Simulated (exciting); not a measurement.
# Ba (Barium) (Im-3m) in exciting: notebook

Aim: see how the results for Ba (Barium) move with the level of theory and the settings. Levels: RPBE, PBEsol, PBE. Tasks: single point.

Program: exciting sodium. These are calculated values, not measurements. Logs are shortened: lines on timing, memory, paths and dates and some standing lists are left out, and cuts for length are marked.

## 1. The crystal as given

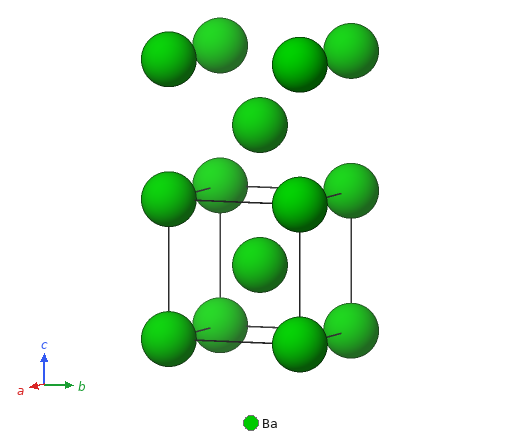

The structure, seen slightly off an axis (barium green).

## 2. Single point, RPBE

input.xml

```xml
<input>
  <title>Ba</title>
  <structure speciespath="./" tshift="false">
    <crystal scale="1">
      <basevect>-4.736598531374 4.736598531374 4.736598531374</basevect>
      <basevect>4.736598531374 -4.736598531374 4.736598531374</basevect>
      <basevect>4.736598531374 4.736598531374 -4.736598531374</basevect>
    </crystal>
    <species speciesfile="Ba.xml" rmt="2.3">
      <atom coord="0.000000000000 0.000000000000 0.000000000000"/>
    </species>
  </structure>
  <groundstate do="fromscratch" ngridk="8 8 8" rgkmax="9" gmaxvr="14" lmaxapw="10" lmaxmat="10" lmaxvr="8" stype="Gaussian" swidth="0.00367493" nempty="8" ValenceRelativity="iora*" epsengy="1e-05" epspot="1e-05" maxscl="60" tforce="true" outputlevel="low">
    <libxc exchange="XC_GGA_X_RPBE" correlation="XC_GGA_C_PBE"/>
  </groundstate>
</input>
```

Potentials or basis: all-electron LAPW+lo, shipped species files, valence relativity iora*.

Started as:

```sh
OMP_NUM_THREADS=1 exciting_smp
```

INFO.OUT:

```text
================================================================================
EXCITING SODIUM started
[... 10 lines left out ...]

 Lattice vectors (cartesian) :
     -4.7365985314      4.7365985314      4.7365985314
      4.7365985314     -4.7365985314      4.7365985314
      4.7365985314      4.7365985314     -4.7365985314

 Reciprocal lattice vectors (cartesian) :
     -0.0000000000      0.6632592213      0.6632592213
      0.6632592213     -0.0000000000      0.6632592213
      0.6632592213      0.6632592213     -0.0000000000

 Unit cell volume                           :     425.0692799055
 Brillouin zone volume                      :       0.5835524353

 Species :    1 (Ba)
     parameters loaded from                 :    Ba.xml
     name                                   :    barium

     atomic positions (lattice) :
       1 :   0.00000000  0.00000000  0.00000000

 Total number of atoms per unit cell        :       1

 Spin treatment                             :    spin-unpolarised

 Number of Bravais lattice symmetries       :      48
 Number of crystal symmetries               :      48

 k-point grid                               :       8    8    8
 Total number of k-points                   :      29
 k-point set is reduced with crystal symmetries

 R^MT_min * |G+k|_max (rgkmax)              :       9.00000000

 G-vector grid sizes                        :      40    40    40
 Total number of G-vectors                  :   19477

 Total nuclear charge                       :     -56.00000000
 Total electronic charge                    :      56.00000000

 Number of empty states                     :       8
 Total number of valence states             :      19

 Exchange-correlation type                  :     100
     libxc; exchange: Hammer, Hansen, and Norskov; correlation: Perdew, Burke & Ernzerhof (see libxc for references)

 Smearing scheme                            :    Gaussian
 Smearing width                             :       0.00367493

++++++++++++++++++++++++++++++++++++++++++++++++++++++++++++++++++++++++++++++++
+ Ending initialization                                                        +
++++++++++++++++++++++++++++++++++++++++++++++++++++++++++++++++++++++++++++++++

********************************************************************************
* Groundstate module started                                                   *
********************************************************************************
 Output level for this task is set to low

++++++++++++++++++++++++++++++++++++++++++++++++++++++++++++++++++++++++++++++++
[... 5 lines left out ...]
+ SCF iteration number :    1                                                  +
++++++++++++++++++++++++++++++++++++++++++++++++++++++++++++++++++++++++++++++++
 Total energy                               :     -8139.72878580
 _______________________________________________________________
 Fermi energy                               :         0.18153710
 DOS at Fermi energy (states/Ha/cell)       :        24.63132007
 Electron charge: Core leakage              :         0.00017902

++++++++++++++++++++++++++++++++++++++++++++++++++++++++++++++++++++++++++++++++
+ SCF iteration number :    2                                                  +
++++++++++++++++++++++++++++++++++++++++++++++++++++++++++++++++++++++++++++++++
 Total energy                               :     -8139.91657073
 _______________________________________________________________
 Fermi energy                               :         0.18312524
 DOS at Fermi energy (states/Ha/cell)       :        24.38314369
 Electron charge: Core leakage              :         0.00017864

 RMS change in effective potential (target) :  0.405957E-01  ( 0.100000E-04)
 Absolute change in total energy   (target) :  0.187785      ( 0.100000E-04)
 Charge distance                   (target) :  0.243850E-03  ( 0.100000E-04)
 Abs. change in max-nonIBS-force   (target) :   0.00000      ( 0.500000E-04)

++++++++++++++++++++++++++++++++++++++++++++++++++++++++++++++++++++++++++++++++
+ SCF iteration number :    3                                                  +
++++++++++++++++++++++++++++++++++++++++++++++++++++++++++++++++++++++++++++++++
 Total energy                               :     -8139.91489250
 _______________________________________________________________
 Fermi energy                               :         0.18447505
 DOS at Fermi energy (states/Ha/cell)       :        24.21154737
 Electron charge: Core leakage              :         0.00017843

 RMS change in effective potential (target) :  0.296849E-01  ( 0.100000E-04)
 Absolute change in total energy   (target) :  0.167823E-02  ( 0.100000E-04)
 Charge distance                   (target) :  0.152953E-03  ( 0.100000E-04)
 Abs. change in max-nonIBS-force   (target) :   0.00000      ( 0.500000E-04)

++++++++++++++++++++++++++++++++++++++++++++++++++++++++++++++++++++++++++++++++
+ SCF iteration number :    4                                                  +
++++++++++++++++++++++++++++++++++++++++++++++++++++++++++++++++++++++++++++++++
 Total energy                               :     -8139.41832365
 _______________________________________________________________
 Fermi energy                               :         0.18837896
 DOS at Fermi energy (states/Ha/cell)       :        23.82667495
 Electron charge: Core leakage              :         0.00017830
[... 113 lines left out ...]
 RMS change in effective potential (target) :  0.159483E-07  ( 0.100000E-04)
 Absolute change in total energy   (target) :  0.494065E-04  ( 0.100000E-04)
 Charge distance                   (target) :  0.227476E-07  ( 0.100000E-04)
 Abs. change in max-nonIBS-force   (target) :   0.00000      ( 0.500000E-04)

++++++++++++++++++++++++++++++++++++++++++++++++++++++++++++++++++++++++++++++++
+ SCF iteration number :   13                                                  +
++++++++++++++++++++++++++++++++++++++++++++++++++++++++++++++++++++++++++++++++
 Total energy                               :     -8139.72454361
 _______________________________________________________________
 Fermi energy                               :         0.18831422
 DOS at Fermi energy (states/Ha/cell)       :        23.83687559
 Electron charge: Core leakage              :         0.00017794

 RMS change in effective potential (target) :  0.106572E-08  ( 0.100000E-04)
 Absolute change in total energy   (target) :  0.241413E-05  ( 0.100000E-04)
 Charge distance                   (target) :  0.146665E-08  ( 0.100000E-04)
 Abs. change in max-nonIBS-force   (target) :   0.00000      ( 0.500000E-04)

++++++++++++++++++++++++++++++++++++++++++++++++++++++++++++++++++++++++++++++++
+ SCF iteration number :   14                                                  +
++++++++++++++++++++++++++++++++++++++++++++++++++++++++++++++++++++++++++++++++
 Total energy                               :     -8139.72454352
 _______________________________________________________________
 Fermi energy                               :         0.18831422
 DOS at Fermi energy (states/Ha/cell)       :        23.83686644
 Electron charge: Core leakage              :         0.00017794

 RMS change in effective potential (target) :  0.626604E-09  ( 0.100000E-04)
 Absolute change in total energy   (target) :  0.859909E-07  ( 0.100000E-04)
 Charge distance                   (target) :  0.218275E-09  ( 0.100000E-04)
 Abs. change in max-nonIBS-force   (target) :   0.00000      ( 0.500000E-04)

++++++++++++++++++++++++++++++++++++++++++++++++++++++++++++++++++++++++++++++++
| Convergency criteria checked for the last 2 iterations                       +
| Convergence targets achieved. Performing final SCF iteration                 +
++++++++++++++++++++++++++++++++++++++++++++++++++++++++++++++++++++++++++++++++
 Total energy                               :     -8139.72454326
 _______________________________________________________________
 Fermi energy                               :         0.18831422
 DOS at Fermi energy (states/Ha/cell)       :        23.83686521
 Electron charge: Core leakage              :         0.00017794

++++++++++++++++++++++++++++++++++++++++++++++++++++++++++++++++++++++++++++++++
+ Self-consistent loop stopped                                                 +
++++++++++++++++++++++++++++++++++++++++++++++++++++++++++++++++++++++++++++++++
 STATE.OUT is written

--------------------------------------------------------------------------------
- Writing atomic positions and forces                                          -
--------------------------------------------------------------------------------

 Atomic positions (lattice) :
 atom     1  Ba  :     0.00000000    0.00000000    0.00000000

 Total atomic forces including IBS (cartesian) :
 atom     1  Ba  :     0.00000000    0.00000000    0.00000000

 Atomic force components including IBS (cartesian) :
 atom     1  Ba  :     0.00000000    0.00000000    0.00000000   HF force
                 :     0.00000000    0.00000000    0.00000000   core correction
                 :     0.00000000    0.00000000    0.00000000   IBS correction

********************************************************************************
* Groundstate module stopped                                                   *
********************************************************************************

--------------------------------------------------------------------------------
- CAUTION! Warnings have been written in file WARNING.OUT !                    -
--------------------------------------------------------------------------------
================================================================================
| EXCITING SODIUM stopped                                                      =
================================================================================
```

It took 85 s on 1 thread of Arm Neoverse V2, shared host; peak memory 0.13 GiB.

What came out:

* Free energy: -221493.1929 eV
* Band gap on the k mesh: none (metal or under the smearing width)
* Density of states at the Fermi level: 0.88 states/eV per cell

Levels at points of the mesh, in eV from the Fermi level:
```
           k point  band 6  band 7  band 8  band 9  band 10  band 11  band 12  band 13  band 14  band 15
(0.00, 0.00, 0.00)  -28.90  -13.86  -13.86  -13.86    -2.69     1.90     1.90     1.90     3.26     3.26
(0.50, 0.00, 0.00)  -28.86  -14.31  -14.01  -13.87    -0.83     0.75     1.24     3.25     3.82     4.60
(0.50, 0.50, 0.50)  -28.83  -14.17  -14.17  -14.17    -0.51    -0.51     4.08     4.08     4.08     4.76
```

Caveat: the log's total energy holds no entropy term; the free energy is that total less TS from the occupations; the basis of Au and Ba changes in steps between geometries, so energy differences can be off by several meV.

## 3. Single point, PBEsol

input.xml

```xml
<input>
  <title>Ba</title>
  <structure speciespath="./" tshift="false">
    <crystal scale="1">
      <basevect>-4.736598531374 4.736598531374 4.736598531374</basevect>
      <basevect>4.736598531374 -4.736598531374 4.736598531374</basevect>
      <basevect>4.736598531374 4.736598531374 -4.736598531374</basevect>
    </crystal>
    <species speciesfile="Ba.xml" rmt="2.3">
      <atom coord="0.000000000000 0.000000000000 0.000000000000"/>
    </species>
  </structure>
  <groundstate do="fromscratch" ngridk="8 8 8" rgkmax="9" gmaxvr="14" lmaxapw="10" lmaxmat="10" lmaxvr="8" xctype="GGA_PBE_SOL" stype="Gaussian" swidth="0.00183747" nempty="8" ValenceRelativity="iora*" epsengy="1e-05" epspot="1e-05" maxscl="60" tforce="true" outputlevel="low"/>
  <properties>
    <chargedensityplot>
      <plot3d>
        <box grid="22 22 22">
          <origin coord="0 0 0"/>
          <point coord="1 0 0"/>
          <point coord="0 1 0"/>
          <point coord="0 0 1"/>
        </box>
      </plot3d>
    </chargedensityplot>
    <elfplot>
      <plot3d>
        <box grid="22 22 22">
          <origin coord="0 0 0"/>
          <point coord="1 0 0"/>
          <point coord="0 1 0"/>
          <point coord="0 0 1"/>
        </box>
      </plot3d>
    </elfplot>
    <exccplot>
      <plot3d>
        <box grid="22 22 22">
          <origin coord="0 0 0"/>
          <point coord="1 0 0"/>
          <point coord="0 1 0"/>
          <point coord="0 0 1"/>
        </box>
      </plot3d>
    </exccplot>
  </properties>
</input>
```

Potentials or basis: all-electron LAPW+lo, shipped species files, valence relativity iora*.

Started as:

```sh
OMP_NUM_THREADS=1 exciting_smp
```

It took 1.8 min on 1 thread of Arm Neoverse V2, shared host; peak memory 0.13 GiB.

The run converged. Its results:

| Property | Result |
| --- | --- |
| Free energy | -221396.5188 eV |
| Band gap on the k mesh | none (metal or under the smearing width) |

Levels at points of the mesh, in eV from the Fermi level:
| k point | band 8 | band 9 | band 10 | band 11 | band 12 | band 13 |
| --- | --- | --- | --- | --- | --- | --- |
| (0.00, 0.00, 0.00) | -13.74 | -13.74 | -2.70 | 1.87 | 1.87 | 1.87 |
| (0.50, 0.00, 0.00) | -13.89 | -13.74 | -0.84 | 0.74 | 1.30 | 3.26 |
| (0.50, 0.50, 0.50) | -14.06 | -14.06 | -0.47 | -0.47 | 4.07 | 4.07 |

The maps below are laid out on the conventional cell.

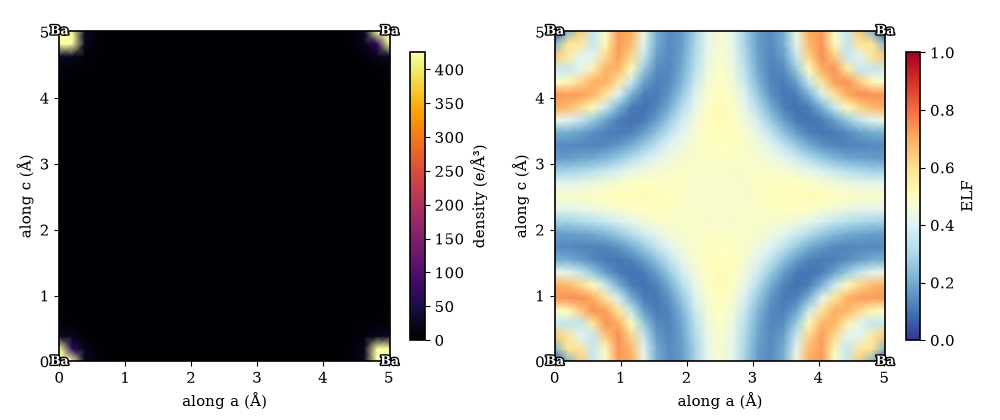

Density (left) and ELF (right) in the ac plane at y = 0.000 (fractional), which holds Ba. Only atoms in the plane are labelled; the density scale stops at 425.18 e/Å³.

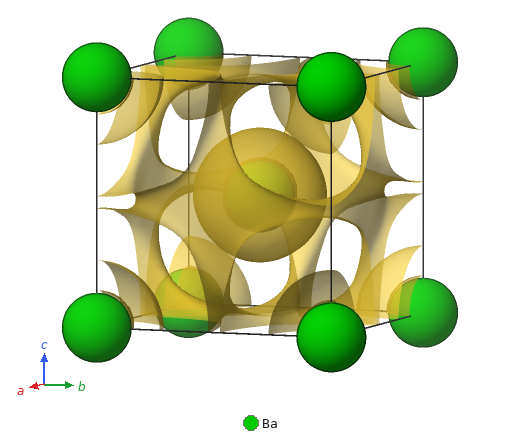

Surface of ELF = 0.45, just under the lower of the main maxima, in one cell; it is cut at the cell's faces.

Maxima of ELF: 0.51 between the atoms, 2.8 Å from Ba.

Caveat: the log's total energy holds no entropy term; the free energy is that total less TS from the occupations; the basis of Au and Ba changes in steps between geometries, so energy differences can be off by several meV. The run has no spin-orbit coupling, so splittings on Ba are missing.

## 4. Single point, PBE

input.xml

```xml
<input>
  <title>Ba</title>
  <structure speciespath="./" tshift="false">
    <crystal scale="1">
      <basevect>-4.736598531374 4.736598531374 4.736598531374</basevect>
      <basevect>4.736598531374 -4.736598531374 4.736598531374</basevect>
      <basevect>4.736598531374 4.736598531374 -4.736598531374</basevect>
    </crystal>
    <species speciesfile="Ba.xml" rmt="2.3">
      <atom coord="0.000000000000 0.000000000000 0.000000000000"/>
    </species>
  </structure>
  <groundstate do="fromscratch" ngridk="8 8 8" rgkmax="9" gmaxvr="14" lmaxapw="10" lmaxmat="10" lmaxvr="8" xctype="GGA_PBE" stype="Gaussian" swidth="0.00367493" nempty="8" ValenceRelativity="iora*" epsengy="1e-05" epspot="1e-05" maxscl="60" tforce="true" outputlevel="normal"/>
</input>
```

Started as:

```sh
OMP_NUM_THREADS=1 exciting_smp
```

It took 1.7 min on 1 thread of Arm Neoverse V2, shared host; peak memory 0.13 GiB.

Results (log left out):

- Free energy: -221483.5434 eV
- Band gap on the k mesh: none (metal or under the smearing width)
- All electrons inside the program's atomic spheres: Ba 52.42 (radii Ba 2.3 bohr)
- Density of states at the Fermi level: 0.88 states/eV per cell

Levels at points of the mesh, in eV from the Fermi level:
```tsv
k point	band 8	band 9	band 10	band 11	band 12	band 13
(0.00, 0.00, 0.00)	-13.81	-13.81	-2.71	1.86	1.86	1.86
(0.50, 0.00, 0.00)	-13.96	-13.81	-0.85	0.72	1.27	3.23
(0.50, 0.50, 0.50)	-14.13	-14.13	-0.51	-0.51	4.06	4.06
```

Caveat: the log's total energy holds no entropy term; the free energy is that total less TS from the occupations; the basis of Au and Ba changes in steps between geometries, so energy differences can be off by several meV. The run has no spin-orbit coupling, so splittings on Ba are missing.

## 5. Summary

| level | smearing | outputlevel | gap on the mesh (eV) |
| --- | --- | --- | --- |
| RPBE | gaussian 0.1 eV | low | none |
| PBEsol | gaussian 0.05 eV | low | none |
| PBE | gaussian 0.1 eV | normal | none |

Alike in all rows: task single point; potentials or basis all-electron LAPW+lo, shipped species files, valence relativity iora*; no spin polarisation; cell as given; k mesh 8 × 8 × 8; rgkmax 9.

Every run on the cell as given and a fine mesh finds a metal.

Caveats: the free energy is that total less TS from the occupations; the basis of Au and Ba changes in steps between geometries, so energy differences can be off by several meV.

Compare energies only between runs with the same functional and basis.
